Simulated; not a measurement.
# WSO (model structure): what the settings do to the optical spectrum, part 2 of 2

Aim: to see which settings the spectrum of WSO (model structure) depends on, and what each costs. The structure is a model built here, which may or may not match a known phase.

DFT, PBE, plane-wave PAW, default files, scalar-relativistic, independent-particle optical response without local fields.

So far. Step 5 (Functional PBEsol): The static polarisability goes from 5.45 to 5.51 Å, the least direct gap goes from 2.33 to 2.31 eV, the onset goes from 2.33 to 2.31 eV and the strongest peak goes from 4.95 to 4.94 eV, at about the same cost. Step 7 (Spin-orbit coupling): The static polarisability goes from 5.45 to 5.50 Å, the least direct gap goes from 2.33 to 2.18 eV, the onset goes from 2.33 to 2.18 eV and the strongest peak goes from 4.95 to 5.03 eV, at 5.4 times the base run's time.

## Step 8: Biaxial strain, x +2.0 %, y +2.0 %

How does the response follow a deformation of the cell?

This step: DFT, PBE, plane-wave PAW, default files, scalar-relativistic, independent-particle optical response without local fields.

File input.yaml:

```yaml
crystal:
  lattice:
    - [3.0652966842, -3.1e-09, 0.0]
    - [-1.5326483395, 2.6546248002, 0.0]
    - [0.0, 0.0, 29.4492763759]
  atoms:
    - { symbol: W, position: [0.6666666667, 0.3333333333, 0.3299165863] }
    - { symbol: S, position: [0.0, 0.0, 0.2744034976] }
    - { symbol: O, position: [0.0, 0.0, 0.3695030099] }
  periodic: [true, true, false]
kpoints:
  mp_grid: { grid: [10, 10, 1] }
scf:
  occupations: { method: fixed }
hamiltonian:
  xc: pbe
  pseudopotentials: { kind: paw }
output:
  optics:
    e_range: [0, 10]
    de: 0.05
    sigma: 0.1
    nscf_kmesh: { grid: [18, 18, 1] }
    bands: { spectra_wanted_up_to: 10 }
```

On the command line:

```sh
dft run input.yaml --threads 4 --pin off --max-ram 8192MiB --backend cpu --events-out ev --progress --plain --runs-dir out
```

Numbers of over 12 decimals in the logs are rounded to 6 here.

What it wrote:

```text
[...]
Crystal: 3 atoms, lattice volume = 239.635 Å³
Basis set: ecut = 420 eV, 4659 PW (Γ)
Bands: 17, of which v1, the nominal top of the filled ones, is band 13 counted from 1 (12 counted from 0)
[...]
k-points: 14 of 100 (time reversal used)
[...]
SCF 1 converged in 14 iterations: F = -11855.623758 eV  dr2 = 1.10e-12
[...]
SCF converged after 14 iterations
Free energy (F): -11855.623758 eV
[...]
Fermi energy:    -5.555891 eV
[...]
(head of the table of spectra)
# eps_inf(xx yy zz) = 3.428087 3.428087 2.113065
# eps_inf_bands = all
# eps_inf_summed_bands(xx yy zz) = 3.392242 3.392242 2.064899
# eps_inf_completed(xx yy zz) = 3.428087 3.428087 2.113065
# k_sum = mesh_cells
# eps2_relative_error = 0.0007
# eps_inf_relative_error = 0.0040
# f_sum_n_eff(xx yy zz) = 17.248453 17.248453 16.419169 of n_electrons = 26.000000
# f_sum_n_eff_momentum_only(xx yy zz) = 16.797543 16.797543 16.140042
# n_bands = 35
# n_bands_set_by = photon_energy
# valid_up_to_ev = 14.464035
# evaluated_top_ev = 91.650000
# all_electron_strengths = true
# band_completion = completed
# lanczos_steps = 10
# wanted_up_to_ev = 10.000000
# change_inside_cells = 0.0007 (estimated)
```

Wall time 20 s (4 threads of Intel Xeon Platinum 8488C (Sapphire Rapids), shared host); peak memory 1.1 GiB.

This step gave:

* static polarisability along x: 5.690 Å
* onset (0.5 % absorbance, or the direct gap if higher): 2.106 eV
* strongest absorbance peak: 4.697 eV
* peak absorbance: 22.68 %
* least direct gap on the mesh: 2.106 eV
* bands summed: 35
* spectra valid up to: 14.46 eV
* program's estimate of the k-sum error in Im epsilon: 0.07 %
* electrons in the f-sum: 17.25

The atoms keep their fractional positions in the strained cell; they aren't relaxed.

The absorbance of the free sheet has structure finer than the step of the table below, so its rows give means over 0.5 eV, whole bins alone (the curve runs from 0 to 10 eV). Peaks (eV: height): base run 3.30: 16.1, 4.20: 18.1, 4.95: 27.9, 8.55: 17.6; biaxial strain, x +2.0 %, y +2.0 % 3.20: 15.2, 3.90: 18.1, 4.70: 22.7, 8.15: 16.3.

The runs together. Table of absorbance of the free sheet by photon energy; means over each step:

```csv
photon energy (eV),base run (%),"biaxial strain, x +2.0 %, y +2.0 % (%)"
1.5,0,0
2.0,0.136,2.22
2.5,9.06,11.1
3.0,13.2,13.1
3.5,12.2,11.1
4.0,10.5,9.86
4.5,12.7,15.2
5.0,22.4,18.4
5.5,14.3,14.5
6.0,15.5,13.7
6.5,11.6,10.3
7.0,10.3,12.6
7.5,13.7,12.2
8.0,12.4,15.0
8.5,15.7,12.8
9.0,12.6,9.50
9.5,9.52,8.83
```

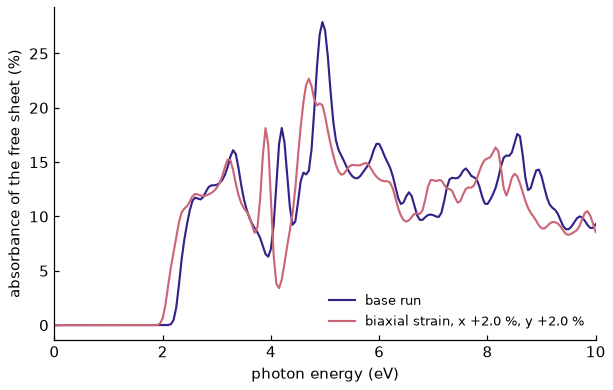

Absorbance of the free sheet, plotted against photon energy.

The static polarisability goes from 5.45 to 5.69 Å, the least direct gap goes from 2.33 to 2.11 eV, the onset goes from 2.33 to 2.11 eV and the strongest peak goes from 4.95 to 4.70 eV, at about the same cost.

## Step 9: Cost and result

Missteps, static runs and runs along another axis are left out of this table.

Times are for 4 threads of Intel Xeon Platinum 8488C (Sapphire Rapids), shared host. Results by setting:

```csv
no.,run,static polarisability along x (Å),least direct gap on the mesh (eV),time,memory (GiB)
1,spectrum,5.454,2.328,19 s,1.0
2,"sum at the mesh points, 18×18×1 (k not converged)",5.453,2.328,12 s,0.71
3,functional PBEsol,5.508,2.307,19 s,1.0
4,spin-orbit coupling,5.499,2.181,1.8 min,2.0
5,"biaxial strain, x +2.0 %, y +2.0 %",5.690,2.106,20 s,1.1
```

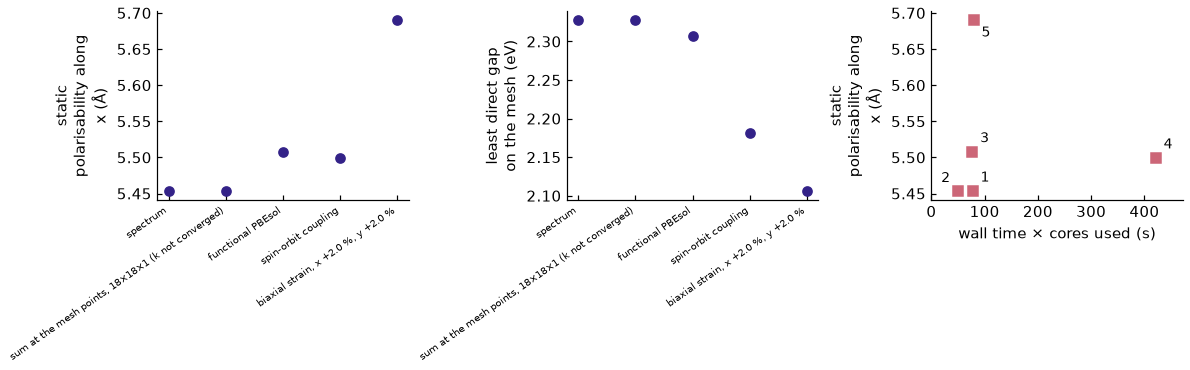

The series as plots; the last panel sets the first result against cost, with the runs numbered as in the table.

## Step 10: Summary of results

```
static polarisability along x                         : 5.45 Å
onset (0.5 % absorbance, or the direct gap if higher) : 2.33 eV
strongest absorbance peak                             : 4.95 eV
peak absorbance                                       : 27.9 %
```

The static polarisability, missteps apart, moves most in “biaxial strain, x +2.0 %, y +2.0 %” (+4 %). It changes by under 1 % in “functional PBEsol”, “spin-orbit coupling” and “sum at the mesh points, 18×18×1”. Lines 0.1 eV wide carry a tail of absorption under the direct gap, past the threshold already at 2.20 eV. Across the runs of step 9 the static polarisability along x runs from 5.45 Å (sum at the mesh points, 18×18×1 (k not converged)) to 5.69 Å (biaxial strain, x +2.0 %, y +2.0 %), while the wall time spans a factor of 8.5. Excitons and phonon-assisted transitions are missing, and so are local fields; PBE gaps are as a rule too small, which pulls the onset down and the polarisability up. In the base run ε includes the program's bounded estimate of what the bands above those summed add. Spin-orbit coupling is left out of the base run although heavy atoms are present. In the base run the cell is 29.4 Å high, and the in-plane polarisability is (ε − 1) times that height over 4π; a run in another cell uses its own height.

[Logs are printed without paths, hosts, clocks, repeated set-up lines and the standing remarks that a program may print on its own settings, such as how far it seeks lower states.]

[Hosts, paths, dates, database ids (printed as entryN), source tags and the programs' standing remarks are cut or masked in the printed files.]
